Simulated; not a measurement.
# Charge state 0 of B_C-B_C in C (Fd-3m)

One charge state (0) of a complex in C (Fd-3m), run in a cell of 216 host atoms with 2 B put on sites of the host.

Calculated with an electronic-structure code; plane-wave PAW DFT, LDA; relaxation and single points of a defect supercell.

## (1) Set-up

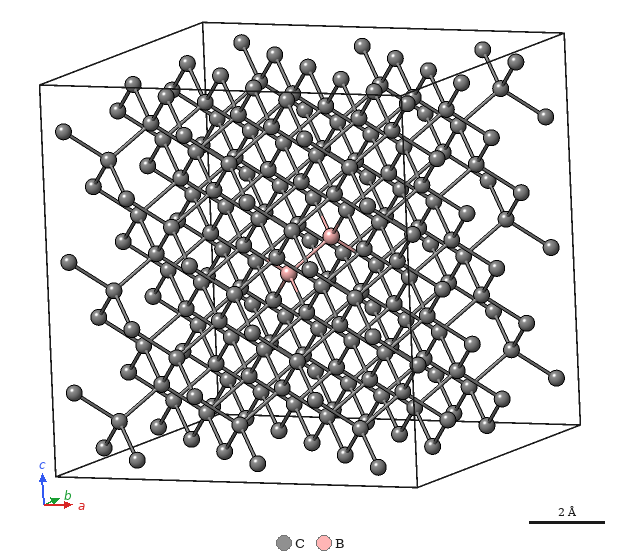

The cell as given, slightly off an axis (carbon grey, boron pink).

The cell holds 216 atoms: 214 C and 2 B. Its edges and angles: a = 10.595 Å, b = 10.595 Å, c = 10.595 Å, α = 90.0°, β = 90.0°, γ = 90.0°. It derives from C (space group Fd-3m). Nearest the centre at fractional (0.375, 0.375, 0.375): B105 at 0.76 Å, B109 at 0.76 Å, C16 at 1.92 Å, C107 at 1.92 Å, C106 at 1.92 Å, C31 at 1.92 Å, C78 at 1.92 Å, C108 at 1.92 Å.

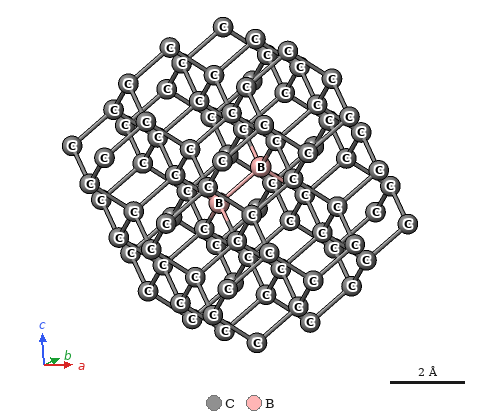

The atoms within 5 Å of the centre.

Screening for the image-charge correction: ε∞ = 5.87, ε0 = 5.87, from a response run on this crystal (DFPT, PBEsol) at that run's own cell.

The cell's shortest repeat is 10.6 Å.

## (2) Relaxing the atoms, LDA

Each atom starts 0.05 Å or so off its site in a random direction: a symmetric start keeps its symmetry, and would miss off-centre moves and Jahn–Teller distortions. Forces are taken at the zone centre alone.

q0.relax_smeared/input.yaml reads:

```yaml
crystal:
  lattice:
    - [3.53172939, 0.0, 0.0]
    - [0.0, 3.53172939, 0.0]
    - [0.0, 0.0, 3.53172939]
  atoms:
    - { symbol: C, position: [0.0, 0.0, 0.0] }
    - { symbol: C, position: [0.0, 0.5, 0.5] }
    - { symbol: C, position: [0.5, 0.0, 0.5] }
    - { symbol: C, position: [0.5, 0.5, 0.0] }
    - { symbol: C, position: [0.25, 0.25, 0.25] }
    - { symbol: C, position: [0.25, 0.75, 0.75] }
    - { symbol: C, position: [0.75, 0.25, 0.75] }
    - { symbol: C, position: [0.75, 0.75, 0.25] }
  supercell: [3, 3, 3]
  defects:
    - { substitution: { at: 108, symbol: B } }
    - { substitution: { at: 104, symbol: B } }
basis:
  ecutwfc: 420
  xc_grid: 2
hamiltonian:
  xc: lda
kpoints:
  mp_grid: { grid: [1, 1, 1] }
scf:
  occupations: { method: fermi_dirac, width: 0.01 }
  max_iter: 80
output:
  forces: true
  charged_corrections:
    epsilon: 5.87
    static_epsilon: 5.87
    defect_position: [0.375, 0.375, 0.375]
relax:
  f_tol: 0.01
  max_steps: 80
  random_displacement: { amplitude: 0.05, seed: 8509 }
checkpoint:
  write: "../q0.relax_smeared.run"
  compress: false
  write_wavefunctions: true
  write_every: 100000
```

Started as:

```sh
$ dft run input.yaml --threads 4 --pin off --max-ram 14131MiB --backend cpu --events-out ev --progress --plain --runs-dir out
```

Numbers of over 12 decimals in the logs are rounded to 6 here.

Log:

```text
[... repeated set-up lines and file paths are left out, and long positions are rounded to six places ...]
Engine: dft, aarch64-unknown-linux-gnu
Pseudopotentials: kind: paw
Pseudopotential: C, paw, valence charge 4, recommended cutoff 420 eV (normal), C.paw
Pseudopotential: B, paw, valence charge 3, recommended cutoff 420 eV (normal), B.paw
Functional definition: SPW92
  exchange = slater_x
  correlation = pw_c
Crystal: 216 atoms, lattice volume = 1189.395 Å³
Basis set: ecut = 420 eV, 23127 PW (Γ), exchange–correlation on 144×144×144 points (8 copies of the dense FFT grid, shifted against one another)
Bands: 647, of which v1, the nominal top of the filled ones, is band 431 counted from 1 (430 counted from 0)
Symmetry: 1 space group operations
k-points: 1
Non-local potential: C, projectors of the file, l = 0: 2, l = 1: 2, l = 2: 1
Non-local potential: B, projectors of the file, l = 0: 2, l = 1: 2, l = 2: 1
PAW form: soft (Blöchl's): semilocal exchange-correlation on the pseudo side does not see the compensation charge
PAW frozen core: C, regenerated for the run's functional, and the local potential with it (the file was generated under x = pbe(κ = 0.804, μ = 0.219515), c = pbe(β = 0.066725))
PAW frozen core: B, regenerated for the run's functional, and the local potential with it (the file was generated under x = pbe(κ = 0.804, μ = 0.219515), c = pbe(β = 0.066725))
PAW one-centre angular grid: C, 110 points (default); XC on 64 Gauss nodes
PAW one-centre angular grid: B, 110 points (default); XC on 64 Gauss nodes
Initial density: superposition of atomic densities (neutral atoms: chi_scale 0, normalization atom), corrected by the library's trained network
Initial wavefunctions: pseudopotential atomic-orbital guess
Functional: x = slater, c = lda
SCF iter   1: F=—  HF=-52282.512483 eV  |F-HF|=—  |Δ(HF+E_count)|=         —  Δρ=1.01e-2  dr2=1.07e0  ethr=1.77e-3  ⟨swp⟩=6.0  Hψ=2915  notcnv=0  defer=59
preconditioner: auto → Resta (q_TF=auto, 2.586 Å⁻¹)  ε∞=4.4  [insulator: Δε(μ)=0.383 eV  Ē_g=17.046 eV  σ=0.010 eV  W_gap=1.00  n_scr=364 (ndim 8)  ℏωp=31.6 eV  f_vac=0.000  D(μ)=0.00/eV (n_scr^D=0)  ε∞_Penn≈4.4]
SCF iter   2: F=—  HF=-52282.316664 eV  |F-HF|=—  |Δ(HF+E_count)|=   1.96e-1  Δρ=5.04e-3  dr2=2.61e-1  ethr=1.24e-4  ⟨swp⟩=2.0  Hψ=799  notcnv=0  defer=191
SCF iter   3: F=—  HF=-52282.248950 eV  |F-HF|=—  |Δ(HF+E_count)|=   6.77e-2  Δρ=7.43e-4  dr2=7.56e-3  ethr=3.03e-5  ⟨swp⟩=3.0  Hψ=720  notcnv=0  defer=209
SCF iter   4: F=—  HF=-52282.247343 eV  |F-HF|=—  |Δ(HF+E_count)|=   1.61e-3  Δρ=1.39e-4  dr2=2.37e-4  ethr=8.77e-7  ⟨swp⟩=2.0  Hψ=728  notcnv=0  defer=209
SCF iter   5: F=—  HF=-52282.249251 eV  |F-HF|=—  |Δ(HF+E_count)|=   1.91e-3  Δρ=2.41e-5  dr2=8.77e-6  ethr=2.75e-8  ⟨swp⟩=2.0  Hψ=1076  notcnv=0  defer=209
SCF iter   6: F=-52282.249249 eV  HF=-52282.249249 eV  |F-HF|=2.91e-7  |Δ(HF+E_count)|=   1.81e-6  Δρ=4.48e-6  dr2=3.75e-7  ethr=2.90e-10  ⟨swp⟩=4.0  Hψ=1563  notcnv=0
SCF 1 converged in 6 iterations: F = -52282.249249 eV  dr2 = 3.75e-7
  greatest PAW one-centre occupation: 0.654 electrons in one spin orbital (limit 2), on the C atom at site 30 (counted from 0), in its partial waves of l = 0
relax step   1: F+E_penalty+E_count = -52282.24924920 eV  Δ(F+E_penalty+E_count) = +0.000e0 eV  max|allowed force component| = 3.937e0 eV/Å  Δτ_max = 0.0000 Å  (6 SCF iters, dr2 threshold 2.50e-6 eV, accepted)
[... the SCF cycles and remarks between the steps are left out from here to the last step ...]
relax step   2: F+E_penalty+E_count = -52293.21684167 eV  Δ(F+E_penalty+E_count) = -1.097e1 eV  max|allowed force component| = 2.361e0 eV/Å  Δτ_max = 0.0763 Å  (6 SCF iters, dr2 threshold 1.00e-4 eV, accepted)
relax step   3: F+E_penalty+E_count = -52295.94506458 eV  Δ(F+E_penalty+E_count) = -2.728e0 eV  max|allowed force component| = 1.014e0 eV/Å  Δτ_max = 0.1791 Å  (5 SCF iters, dr2 threshold 1.00e-4 eV, accepted)
relax step   4: F+E_penalty+E_count = -52296.08639570 eV  Δ(F+E_penalty+E_count) = -1.413e-1 eV  max|allowed force component| = 2.589e-1 eV/Å  Δτ_max = 0.0400 Å  (6 SCF iters, dr2 threshold 1.00e-4 eV, accepted)
relax step   5: F+E_penalty+E_count = -52296.09374876 eV  Δ(F+E_penalty+E_count) = -7.353e-3 eV  max|allowed force component| = 6.243e-2 eV/Å  Δτ_max = 0.0138 Å  (6 SCF iters, dr2 threshold 4.37e-6 eV, accepted)
relax step   6: F+E_penalty+E_count = -52296.09558507 eV  Δ(F+E_penalty+E_count) = -1.836e-3 eV  max|allowed force component| = 1.399e-2 eV/Å  Δτ_max = 0.0023 Å  (6 SCF iters, dr2 threshold 2.44e-7 eV, accepted)
SCF iter   1: F=—  HF=-52296.093649 eV  |F-HF|=—  |Δ(HF+E_count)|=         —  Δρ=5.55e-5  dr2=4.12e-5  ethr=2.03e-8  ⟨swp⟩=4.0  Hψ=1477  notcnv=0  defer=209
SCF iter   2: F=—  HF=-52296.095624 eV  |F-HF|=—  |Δ(HF+E_count)|=   1.98e-3  Δρ=2.61e-5  dr2=8.50e-6  ethr=4.78e-9  ⟨swp⟩=2.0  Hψ=794  notcnv=0  defer=209
iter 3 did not close the SCF: its close was put off for the readings that it lacked (scf_convergence_deferred on its scf_iter line)
SCF iter   3: F=-52296.095622 eV  HF=-52296.095622 eV  |F-HF|=5.18e-8  |Δ(HF+E_count)|=   2.18e-6  Δρ=2.64e-6  dr2=7.87e-8  ethr=9.86e-10  ⟨swp⟩=2.0  Hψ=727  notcnv=0  defer=209
iter 4 did not close the SCF: its close was put off for the readings that it lacked (scf_convergence_deferred on its scf_iter line)
SCF iter   4: F=-52296.095622 eV  HF=-52296.095622 eV  |F-HF|=2.90e-9  |Δ(HF+E_count)|=   1.45e-8  Δρ=5.16e-7  dr2=3.82e-9  ethr=9.13e-12  ⟨swp⟩=2.0  Hψ=866  notcnv=0  defer=209
iter 5 did not close the SCF: its close was put off for the readings that it lacked (scf_convergence_deferred on its scf_iter line)
SCF iter   5: F=-52296.095622 eV  HF=-52296.095622 eV  |F-HF|=1.31e-10  |Δ(HF+E_count)|=  9.46e-10  Δρ=1.03e-7  dr2=1.49e-10  ethr=1.00e-12  ⟨swp⟩=2.0  Hψ=613  notcnv=0  defer=209
SCF iter   6: F=-52296.095622 eV  HF=-52296.095622 eV  |F-HF|=1.46e-11  |Δ(HF+E_count)|=  4.37e-11  Δρ=1.93e-8  dr2=5.76e-12  ethr=1.00e-12  ⟨swp⟩=1.0  Hψ=1089  notcnv=0
SCF 7 converged in 6 iterations: F = -52296.095622 eV  dr2 = 5.76e-12
relax step   7: F+E_penalty+E_count = -52296.09562222 eV  Δ(F+E_penalty+E_count) = -3.716e-5 eV  max|allowed force component| = 4.179e-3 eV/Å  Δτ_max = 0.0004 Å  (6 SCF iters, accepted)
NSCF: frozen V_eff on 1 k-points
the band table was solved once a step of the walk had ended and its energy, with any forces and stress, was formed, with the checks that follow a solve (2559 applications of the Hamiltonian). They found nothing against the state; [...]
SCF converged after 6 iterations
Free energy (F): -52296.095622 eV
Harris-Foulkes:  -52296.095622 eV  (|F-HF|=1.46e-11)
Internal energy: -52296.095622 eV  (E = F + TS)
E sigma→0 (E₀):  -52296.095622 eV
Fermi energy:    14.079207 eV
--- Per-component energies (eV) ---
  E_band       = 3890.950191
  E_kinetic    = 20080.972748
  E_local      = -13217.037028  (includes V_loc(G=0)·N_el)
  E_nonlocal   = 5997.093480
  E_hartree    = 2853.884821
  E_xc         = -10470.716988
  E_vxc        = -13033.204417  (∫ρ·V_xc dr)
  E_paw        = -19804.754553  (= ΣΔE_a)
  E_vpaw       = -1644.646052  (= ΣTr[D̂ρ^β])
  E_aug_tail   = 0.001831  (compensation charges beyond the density's cutoff)
  E_ewald      = -37749.077758
  E_core_change = 13.537824  (= ΣΔE_core)
  E_smearing   = -0.000000  (= −TS)
  E_closure    = 0.000000  (closes the sum)
  Σ components = -52296.095622   (vs F -52296.095622, Δ=0.00e0)
--- Forces (eV/Å), atoms counted from 1 ---
  atom   1  C      0.00060381    -0.00003551     0.00015799
  atom   2  C     -0.00069907    -0.00047629    -0.00022135
  [... 13 atoms left out ...]
  atom  16  C      0.00205996     0.00198508     0.00137066
  [... 14 atoms left out ...]
  atom  31  C      0.00092904     0.00138089     0.00290407
  [... 46 atoms left out ...]
  atom  78  C     -0.00170655     0.00065529     0.00129344
  [... 5 atoms left out ...]
  atom  84  C     -0.00021636    -0.00067735    -0.00082128
  [... 3 atoms left out ...]
  atom  88  C     -0.00044129     0.00026989     0.00082366
  [... 16 atoms left out ...]
  atom 105  B     -0.00041515    -0.00392658    -0.00417884
  atom 106  C      0.00159985    -0.00000628    -0.00077279
  atom 107  C     -0.00087043    -0.00218582    -0.00308575
  atom 108  C     -0.00140942    -0.00234189    -0.00166507
  atom 109  B     -0.00037865     0.00295328     0.00302318
  [... 107 atoms left out ...]
  max |Σ_I F_I| component: 2.53e-7 eV/Å
--- Band table (eV) ---
  k-point 0: bands = ["-8.1424", "-7.1374", "-7.1373", "-7.1321", [... 639 left out ...] "24.3957", "24.3958", "24.4044", "24.4070"]
--- Relaxed structure (7 steps of the walk, 7 accepted, 0 SCFs on fresh bases) ---
  F+E_penalty+E_count = -52296.09562222 eV   max|allowed force component| = 4.179e-3 eV/Å
  atoms:
    - { symbol: C, position: [-6.402820111791459e-5, -0.000133, -0.000190] }
    - { symbol: C, position: [-0.000118, 0.166513, 0.166456] }
    [... 13 atoms left out ...]
    - { symbol: C, position: [0.248726, 0.248660, 0.421480] }
    [... 14 atoms left out ...]
    - { symbol: C, position: [0.248729, 0.421537, 0.248602] }
    [... 46 atoms left out ...]
    - { symbol: C, position: [0.421613, 0.248674, 0.248616] }
    [... 5 atoms left out ...]
    - { symbol: C, position: [0.501272, 0.165209, 0.332691] }
    [... 3 atoms left out ...]
    - { symbol: C, position: [0.584604, 0.248535, 0.416936] }
    [... 16 atoms left out ...]
    - { symbol: B, position: [0.323894, 0.323842, 0.323785] }
    - { symbol: C, position: [0.328260, 0.501061, 0.501003] }
    - { symbol: C, position: [0.501145, 0.328200, 0.501019] }
    - { symbol: C, position: [0.501146, 0.501077, 0.328141] }
    - { symbol: B, position: [0.425984, 0.425900, 0.425840] }
    [... 107 atoms left out ...]
```

It took 2.7 min on 4 threads of Arm Neoverse V1, shared host; peak memory 2.4 GiB.

Step by step:

| step | energy less that of the first step (eV) | largest force component (eV/Å) |
| --- | --- | --- |
| 1 | 0.0000 | 3.9371 |
| 2 | -10.9676 | 2.3610 |
| 3 | -13.6958 | 1.0143 |
| 4 | -13.8371 | 0.2589 |
| 5 | -13.8445 | 0.0624 |
| 6 | -13.8463 | 0.0140 |
| 7 | -13.8464 | 0.0042 |

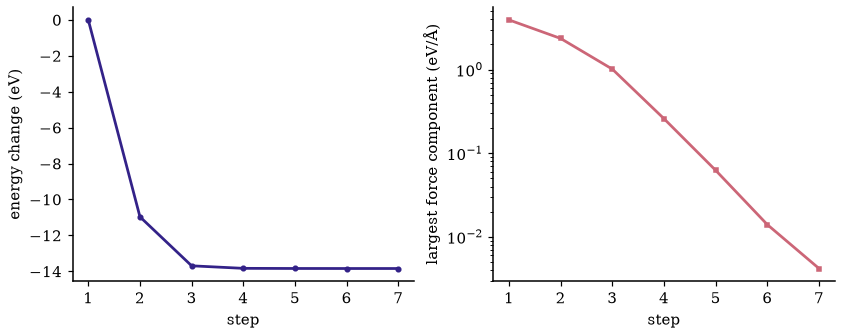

Energy and largest force along the relaxation.

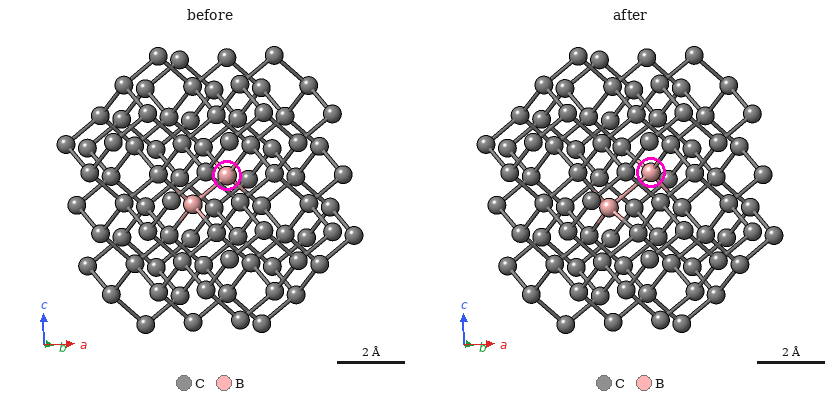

Before and after: the atoms that start within 5 Å of the centre. B109, which moves most, is ringed if it is among them.

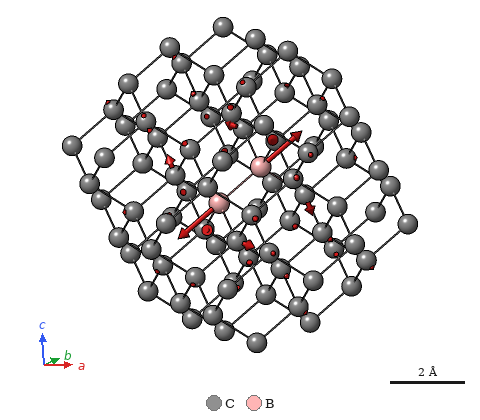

Displacements in the relaxation from the typed sites near the centre, exaggerated, the mean shift taken out; the longest in the cell stands for 0.17 Å.

The atoms that moved most (Å, from the sites as typed, ahead of the random displacement, the mean shift of all atoms taken out):

| atom | dx | dy | dz | length |
| --- | --- | --- | --- | --- |
| B109 | 0.099 | 0.099 | 0.099 | 0.172 |
| B105 | -0.099 | -0.099 | -0.099 | 0.172 |
| C16 | -0.013 | -0.013 | 0.053 | 0.056 |
| C31 | -0.013 | 0.053 | -0.013 | 0.056 |
| C106 | -0.053 | 0.013 | 0.013 | 0.056 |
| C78 | 0.053 | -0.013 | -0.013 | 0.056 |
| C108 | 0.013 | 0.013 | -0.053 | 0.056 |
| C107 | 0.013 | -0.053 | 0.013 | 0.056 |

The largest force component ends at 0.0042 eV/Å, within the tolerance of 0.01 eV/Å. The energy fell by 13.85 eV, counted from the randomly displaced start.

Neighbours of the ideal centre at the end:

| atom | distance (Å) |
| --- | --- |
| B109 | 0.934 |
| B105 | 0.939 |
| C106 | 1.952 |
| C107 | 1.953 |
| C108 | 1.954 |
| C16 | 1.956 |
| C31 | 1.956 |
| C78 | 1.957 |

(Continued in part 2 of 2.)

[Logs are printed without paths, hosts, clocks, repeated set-up lines and the standing remarks that a program may print on its own settings, such as how far it seeks lower states.]

[Hosts, paths, dates, database ids (printed as entryN), source tags and the programs' standing remarks are cut or masked in the printed files.]

[A defect's name tells the site on which it was built; relaxed atoms can leave that site.]

[For some hosts the program warned that the k-mesh of the response run may be too coarse for force constants and the static dielectric constant; such warnings are not shown here.]
